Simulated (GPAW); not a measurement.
## CsBr (Pm-3m): changed settings of a GW run in GPAW

A base run on CsBr (Pm-3m), then changed inputs.

Calculated with GPAW 26.7.0; LDA and many-body steps on it, plane waves.

The database entry behind the starting cell differs from later determinations by our own check (0.1 to 0.3 % short, probably kX units), so it need not match the best structure at ambient conditions.

## Step 1: Set-up

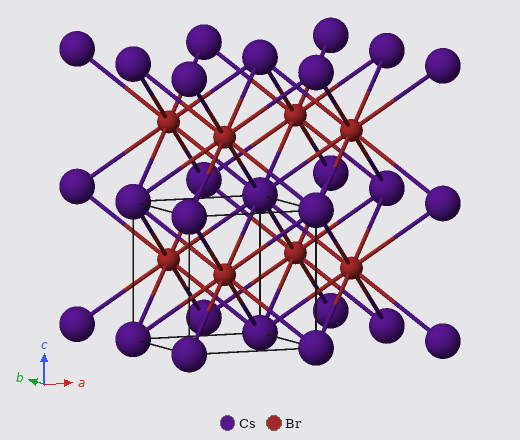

Start, viewed slightly off an axis; caesium purple, bromine red. 2×2×2 cells are drawn. Some periodic images of atoms are drawn too.

Structure file:

```xyz
2
Lattice="4.2860 0.0000 0.0000 0.0000 4.2860 0.0000 0.0000 0.0000 4.2860" Properties=species:S:1:pos:R:3 pbc="T T T"
Cs    0.0000    0.0000    0.0000
Br    2.1430    2.1430    2.1430
```

The cell and positions come from the Crystallography Open Database and are kept as given unless a step says otherwise. Spin-orbit coupling is left out unless a step names it.

## Step 2: Base

This step: GPAW 26.7.0; G0W0 on LDA, plane waves, PAW.

Now the one-shot GW correction: screening in the RPA, then the self-energy of the levels asked for.

Contents of run.py:

```python
import json
import numpy as np
from gpaw.mpi import world
from gpaw.response.g0w0 import G0W0

gw = G0W0('full.gpw',
    filename='gw',
    kpts=[0],
    bands=(6, 10),
    ecut=48,
    nbands=59,
    integrate_gamma='WS',
    ppa=True)
gw.calculate()
res = {mode: {k: v for k, v in r.items() if k != 'sigma_eskwn'}
       for mode, r in gw.all_results.items()}

if world.rank == 0:
    with open('result.json', 'w') as f:
        json.dump(res, f, default=lambda x: x.tolist())
```

Started as:

```
$ mpirun -n 4 gpaw python run.py
```

Numbers of over 12 decimals in the logs are rounded to 6 here.

Log:

```text
Using integrator: PointIntegrator
FrequencyGridDescriptor(from 0.000+0.000j to 0.000+27.211j eV, 2 points)
Nonperiodic BCs:  [False False False]
Using integrator: PointIntegrator
FrequencyGridDescriptor(from 0.000+0.000j to 0.000+27.211j eV, 2 points)
Nonperiodic BCs:  [False False False]
  ___  _ _ _
 |   || | | |
 | | || | | |
 |__ ||_____|
 |___|

BZ k-points: Symmetries present (total): 48

  [... matrices ...]
64 k-points: 4 x 4 x 4 Monkhorst-Pack grid + [1/8,1/8,1/8]
10 k-points in the irreducible part of the Brillouin zone
       k-points in crystal coordinates                weights
   0:     0.00000000    0.00000000    0.00000000          1/64
   1:     0.25000000    0.00000000    0.00000000          6/64
   2:     0.25000000    0.25000000    0.00000000         12/64
   3:     0.25000000    0.25000000    0.25000000          8/64
   4:     0.50000000    0.00000000    0.00000000          3/64
   5:     0.50000000    0.25000000    0.00000000         12/64
   6:     0.50000000    0.25000000    0.25000000         12/64
   7:     0.50000000    0.50000000    0.00000000          3/64
   8:     0.50000000    0.50000000    0.25000000          6/64
   9:     0.50000000    0.50000000    0.50000000          1/64

Distributing spins, k-points and bands (1 x 1 x 4) over 4 processes
Number of blocks: 1

Quasi particle states:
k-points (IBZ indices): [0]
Band range: (6, 10)
  [... matrices ...]
Computational parameters:
Plane wave cut-off: 48 eV
Number of bands: 59
Coulomb cutoff: None
Broadening: 0.1 eV

fxc modes: GW
Kernel: RPA
Using Godby-Needs plasmon-pole approximation:
  Fitting energy: i*E0, E0 = 1.000 Hartree
Summing all q:

Calculating screened Coulomb potential
No Coulomb truncation
FrequencyGridDescriptor(from 0.000+0.000j to 0.000+27.211j eV, 2 points)
Removing empty qpoint cache files...

Calculating chi0 body with:
    Ground state adapter containing:
    Number of spins: 1
    Number of kpoints: 64
    Number of irreducible kpoints: 10
    Number of completely occupied states: 8
    Number of partially occupied states: 8
    Occupied states memory: 1.130493 M / cpu

    Linear response parametrization:
    q_c: [0.0, 0.0, 0.0]
    Number of frequency points: 2
    Planewave cutoff: 48.0
    Number of bands: 59
    Number of planewaves: 57
    Broadening (eta): 1e-06
    comm.size: 4
    kncomm.size: 4
    blockcomm.size: 1

    Memory estimate of potentially large arrays:
        chi0_wGG: 0.099152 M / cpu
Integrating chi0 body.

Symmetries of q_c:
    Direct symmetries (Uq -> q): 48
    Indirect symmetries (TUq -> q): 0
In total 48 allowed symmetries.

  [... matrices ...]
10 groups of equivalent kpoints. 84.375% reduction.

Integral kind: response function
Integrating chi0 head and wings.

Symmetries of q_c:
    Direct symmetries (Uq -> q): 48
    Indirect symmetries (TUq -> q): 0
In total 48 allowed symmetries.

  [... matrices ...]
10 groups of equivalent kpoints. 84.375% reduction.

Integral kind: response function wings

Calculating chi0 body with:
    Ground state adapter containing:
    Number of spins: 1
    Number of kpoints: 64
    Number of irreducible kpoints: 10
    Number of completely occupied states: 8
    Number of partially occupied states: 8
    Occupied states memory: 1.130493 M / cpu

[... the further q-points ...]

Results:
f:      Occupation numbers
eps:     KS-eigenvalues [eV]
vxc:     KS vxc [eV]
exx:     Exact exchange [eV]
sigma:   Self-energies [eV]
dsigma:  Self-energy derivatives
Z:       Renormalization factors
qp:      QP-energies [eV]

k-point 0 (0): (0.000, 0.000, 0.000)                GW
band       f     eps     vxc     exx   sigma  dsigma       Z      qp
                                                                   GW
   6   1.000   1.970 -15.954 -19.451   2.370  -0.226   0.816   1.051
   7   1.000   1.970 -15.954 -19.451   2.370  -0.226   0.816   1.051
   8   0.000   6.106  -9.861  -5.364  -3.060  -0.162   0.860   7.343
   9   0.000   6.659  -8.452  -4.042  -3.007  -0.163   0.860   7.866
```

It took 9 s on 4 MPI ranks of Intel Xeon 6975P-C (Granite Rapids), shared host; peak memory 1 GiB; 35 s of CPU time.

Numbers from this step:

```
G0W0 gap on the points computed              : 6.292 eV
least direct G0W0 gap on the computed points : 6.292 eV
Z at the valence top                         : 0.8160
Z at the conduction bottom                   : 0.8604
starting gap on the mesh                     : 4.136 eV
k of the valence top                         : 0, 0, 0
k of the conduction bottom                   : 0, 0, 0
```

The gap on the mesh goes from 4.14 eV to 6.29 eV, a correction of +2.16 eV.

## Step 3: Fit frequency of the plasmon pole

Changes to run.py since step 2:

```diff
@@ -9,6 +9,7 @@
     bands=(6, 10),
-    ecut=48,
-    nbands=59,
+    ecut=64,
+    nbands=91,
     integrate_gamma='WS',
-    ppa=True)
+    ppa=True,
+    E0=10.0)
 gw.calculate()
```

Started as:

```
$ mpirun -n 4 gpaw python run.py
```

Log:

```text
Using integrator: PointIntegrator
FrequencyGridDescriptor(from 0.000+0.000j to 0.000+10.000j eV, 2 points)
Nonperiodic BCs:  [False False False]
Using integrator: PointIntegrator
FrequencyGridDescriptor(from 0.000+0.000j to 0.000+10.000j eV, 2 points)
Nonperiodic BCs:  [False False False]
  ___  _ _ _
 |   || | | |
 | | || | | |
 |__ ||_____|
 |___|

BZ k-points: Symmetries present (total): 48

  [... matrices ...]
64 k-points: 4 x 4 x 4 Monkhorst-Pack grid + [1/8,1/8,1/8]
10 k-points in the irreducible part of the Brillouin zone
       k-points in crystal coordinates                weights
   0:     0.00000000    0.00000000    0.00000000          1/64
   1:     0.25000000    0.00000000    0.00000000          6/64
   2:     0.25000000    0.25000000    0.00000000         12/64
[...]
8:     0.50000000    0.50000000    0.25000000          6/64
   9:     0.50000000    0.50000000    0.50000000          1/64

Distributing spins, k-points and bands (1 x 1 x 4) over 4 processes
Number of blocks: 1

Quasi particle states:
k-points (IBZ indices): [0]
Band range: (6, 10)
  [... matrices ...]
Computational parameters:
Plane wave cut-off: 64 eV
Number of bands: 91
Coulomb cutoff: None
Broadening: 0.1 eV

fxc modes: GW
Kernel: RPA
Using Godby-Needs plasmon-pole approximation:
  Fitting energy: i*E0, E0 = 0.367 Hartree
Summing all q:

Calculating screened Coulomb potential
No Coulomb truncation
FrequencyGridDescriptor(from 0.000+0.000j to 0.000+10.000j eV, 2 points)
Removing empty qpoint cache files...

Calculating chi0 body with:
    Ground state adapter containing:
    Number of spins: 1
    Number of kpoints: 64
    Number of irreducible kpoints: 10
    Number of completely occupied states: 8
    Number of partially occupied states: 8
    Occupied states memory: 1.130493 M / cpu

    Linear response parametrization:
    q_c: [0.0, 0.0, 0.0]
    Number of frequency points: 2
    Planewave cutoff: 64.0
    Number of bands: 91
    Number of planewaves: 81
    Broadening (eta): 1e-06
    comm.size: 4
    kncomm.size: 4
    blockcomm.size: 1

    Memory estimate of potentially large arrays:
        chi0_wGG: 0.200226 M / cpu
Integrating chi0 body.

Symmetries of q_c:
    Direct symmetries (Uq -> q): 48
    Indirect symmetries (TUq -> q): 0
In total 48 allowed symmetries.

  [... matrices ...]
10 groups of equivalent kpoints. 84.375% reduction.

Integral kind: response function
Integrating chi0 head and wings.

Symmetries of q_c:
    Direct symmetries (Uq -> q): 48
    Indirect symmetries (TUq -> q): 0
In total 48 allowed symmetries.

  [... matrices ...]
10 groups of equivalent kpoints. 84.375% reduction.

Integral kind: response function wings

Calculating chi0 body with:
    Ground state adapter containing:
    Number of spins: 1
    Number of kpoints: 64
    Number of irreducible kpoints: 10
    Number of completely occupied states: 8
    Number of partially occupied states: 8
    Occupied states memory: 1.130493 M / cpu

[... the further q-points ...]

Results:
f:      Occupation numbers
eps:     KS-eigenvalues [eV]
vxc:     KS vxc [eV]
exx:     Exact exchange [eV]
sigma:   Self-energies [eV]
dsigma:  Self-energy derivatives
Z:       Renormalization factors
qp:      QP-energies [eV]

k-point 0 (0): (0.000, 0.000, 0.000)                GW
band       f     eps     vxc     exx   sigma  dsigma       Z      qp
                                                                   GW
   6   1.000   1.970 -15.954 -19.451   2.251  -0.253   0.798   0.975
   7   1.000   1.970 -15.954 -19.451   2.251  -0.253   0.798   0.976
   8   0.000   6.106  -9.861  -5.364  -3.042  -0.184   0.845   7.336
   9   0.000   6.659  -8.452  -4.042  -3.010  -0.186   0.843   7.840
```

It took 12 s on 4 MPI ranks; peak memory 1 GiB.

Numbers from this step:

| Item | Value |
| --- | --- |
| G0W0 gap on the points computed | 6.360 eV |
| least direct G0W0 gap on the computed points | 6.360 eV |
| Z at the valence top | 0.7978 |
| Z at the conduction bottom | 0.8449 |
| starting gap on the mesh | 4.136 eV |
| k of the valence top | 0, 0, 0 |
| k of the conduction bottom | 0, 0, 0 |

Against G0W0 in GPAW (4×4×4 mesh, 59 bands, screening to 48 eV, Godby-Needs plasmon pole), the gap moves by +0.068 eV.

## Step 4: Unknown kernel

This step: G0W0 with a vertex from the B3LYP kernel on LDA, plane waves, PAW.

Changes to run.py since step 3:

```diff
@@ -13,3 +13,3 @@
     ppa=True,
-    E0=10.0)
+    xc='B3LYP')
 gw.calculate()
```

Started as:

```
$ mpirun -n 4 gpaw python run.py
```

Log:

```text
Using integrator: PointIntegrator
FrequencyGridDescriptor(from 0.000+0.000j to 0.000+27.211j eV, 2 points)
Nonperiodic BCs:  [False False False]
Using integrator: PointIntegrator
FrequencyGridDescriptor(from 0.000+0.000j to 0.000+27.211j eV, 2 points)
Nonperiodic BCs:  [False False False]

--- the script ended with ---
AttributeError: 'XCFlags' object has no attribute 'xc'
```

Elapsed: 12 s, on 4 MPI ranks; peak memory 0.58 GiB.

The run stopped with an error after 12 s.

The program's words: AttributeError: 'XCFlags' object has no attribute 'xc'

The fault put into this input: unknown kernel.

## Step 5: Side by side

Times are wall times on 4 MPI ranks of Intel Xeon 6975P-C (Granite Rapids), shared host, good to a factor of about two.

```
                              run   mesh  bands  screening cutoff (eV)  DFT gap (eV)  gap on the mesh (eV)  direct (eV)  time
                             base  4×4×4     59                     48         4.136                 6.292        6.292   9 s
fit frequency of the plasmon pole  4×4×4     91                     64         4.136                 6.360        6.360  12 s
```

## Step 6: Summary of results

| Property | Result |
| --- | --- |
| base | 6.292 eV |
| fit frequency of the plasmon pole | 6.360 eV |
| known limits | not at the basis limit; no spin-orbit coupling |

**Reading.** Fit frequency of the plasmon pole: +0.068 eV against base (keys changed: ecut_chi, nbands and E0; the shift is their joint effect). Bands and cutoff are finite, so the gap is not at the basis limit. The miss can reach some tenths of an eV and take either sign; the mesh is an error of its own. These stock PAW sets were not made for GW; the filled d or f shell of Br lies in the frozen core, which bears on start and correction. In the G0W0 runs levels were corrected at 1 k point alone, so a gap called «on the mesh» is the least over those, and an edge elsewhere would be missed. The many-body steps are scalar-relativistic: spin-orbit coupling is not in them.

[Paths, hosts, dates, memory and timing lines, banners, echoed tables and standing remarks are left out of the program output.]

[Logs are printed without paths, hosts, clocks, repeated set-up lines and the standing remarks that a program may print on its own settings, such as how far it seeks lower states.]

[Runs of the session that timed out or met a known fault of the program may be left out.]

[Hosts, paths, dates, database ids (printed as entryN), source tags and the programs' standing remarks are cut or masked in the printed files.]
